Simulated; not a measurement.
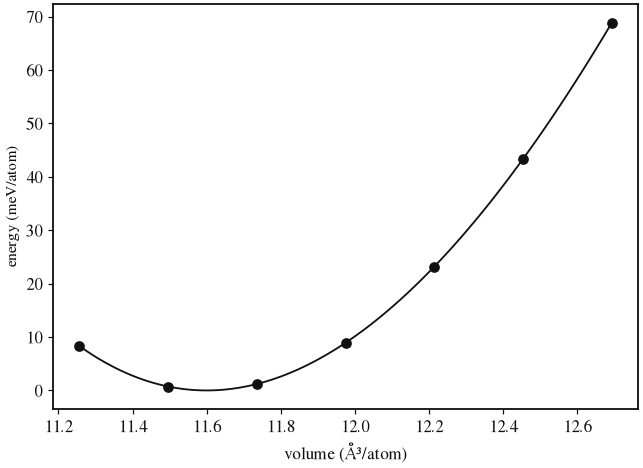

Plotted: energy against volume for Co₃Ir, space group P-6m2 (No. 187).

Starting cell:
```cif
data_structure
_symmetry_space_group_name_H-M 'P 1'
_symmetry_Int_Tables_number 1
_cell_length_a 2.6088
_cell_length_b 2.6088
_cell_length_c 8.1268
_cell_angle_alpha 90.000
_cell_angle_beta 90.000
_cell_angle_gamma 120.000
_cell_volume 47.90
loop_
_atom_site_label
_atom_site_type_symbol
_atom_site_fract_x
_atom_site_fract_y
_atom_site_fract_z
_atom_site_occupancy
Ir1 Ir 0.00000 0.00000 0.50000 1
Co1 Co 0.66667 0.33333 0.23838 1
Co2 Co 0.66667 0.33333 0.76162 1
Co3 Co 0.00000 0.00000 0.00000 1
```

Computed with an electronic-structure code: all-electron LAPW DFT, collinear spins; energies at scaled volumes of the given cell, shape and fractions fixed, counted from the fit's minimum, third-order Birch-Murnaghan fit. Level: PBEsol, collinear spin.

| setting | value |
| --- | --- |
| k mesh | 12×12×4 |
| occupations | Fermi–Dirac |
| smearing width | 0.05 eV |
| potentials | all electron LAPW, scalar relativistic |
| program settings | basis error eV/atom 0.001 |

From this curve and the settings, what does the calculation give for the pressure and cell moment at the same points?

The pressure falls from 8.01 GPa at volume 11.26 Å³/atom to −18.71 GPa at 12.69 Å³/atom, and changes sign near 11.60 Å³/atom. The cell moment rises from 4.61 μB at volume 11.26 Å³/atom to 5.52 μB at 12.69 Å³/atom.

| volume (Å³/atom) | pressure (GPa) | cell moment (μB) |
| --- | --- | --- |
| 11.26 | 8.01 | 4.61 |
| 11.50 | 2.29 | 4.82 |
| 11.74 | −2.82 | 5.01 |
| 11.97 | −7.42 | 5.18 |
| 12.21 | −11.58 | 5.32 |
| 12.45 | −15.33 | 5.43 |
| 12.69 | −18.71 | 5.52 |

Note: shape and atomic fractions are frozen while scaling, which makes layered, chain and framework solids too stiff.

Run time: the PBEsol equation of state behind this (4 atoms in its input) took 11 min on 4 threads of Arm Neoverse V1. The host was shared with other jobs. The program was a development build.
